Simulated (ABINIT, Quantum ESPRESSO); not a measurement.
# One crystal, two programs: phonons of Rh

Rh, cubic, space group Fm3̄m (No. 225); a = 3.755 Å. All runs use LDA.

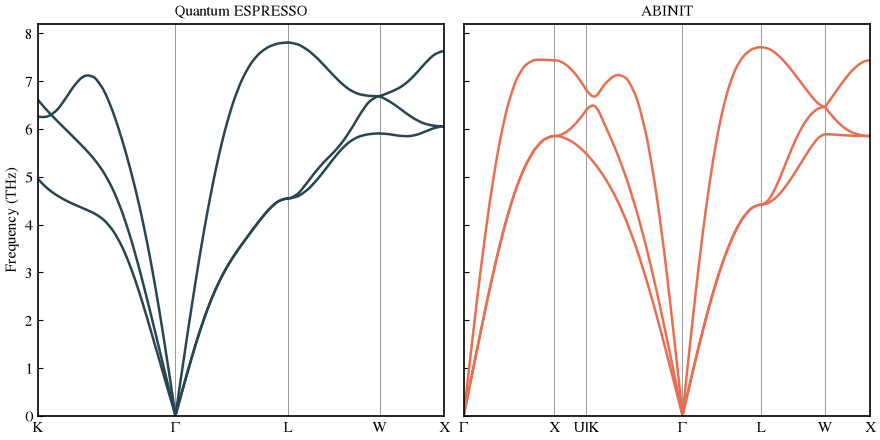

```
branch at X  Quantum ESPRESSO (THz)  ABINIT (THz)
          1                    6.06          5.85
          2                    6.06          5.85
          3                    7.63          7.43
```

The largest difference at the labelled points that lie on all the meshes is 0.20 THz, at X between Quantum ESPRESSO and ABINIT: 2.6 % of the highest frequency. Besides the program, at least the smearing, the cutoffs and the mesh or supercell behind the force constants differ between the runs. At points that aren't on all the meshes interpolation adds differences of its own.

Values given without a source come from calculations.

Measured cost of this study's runs, whether or not they are used above (LDA, Rh, 1 atom, k-mesh 12×12×12), on shared hosts:

| program | run | cutoff | q-mesh | hardware | wall time |
| --- | --- | --- | --- | --- | --- |
| Quantum ESPRESSO's pw.x | SCF | 1197.3 eV | – | 16 MPI ranks of Arm Neoverse V1 | 2.1 s |
| Quantum ESPRESSO's ph.x | phonons by linear response | 1197.3 eV | 6×6×6 | 16 MPI ranks of Arm Neoverse V1 | 21 min |
| Quantum ESPRESSO's epw.x | Wannier functions and couplings on the coarse meshes | 1197.3 eV | 6×6×6 | 16 MPI ranks of Arm Neoverse V1 | 28 min |

Each time is that of one step. Some steps read the files of earlier runs, which need not all be listed here.

[This study's Quantum ESPRESSO runs used version 7.5.]
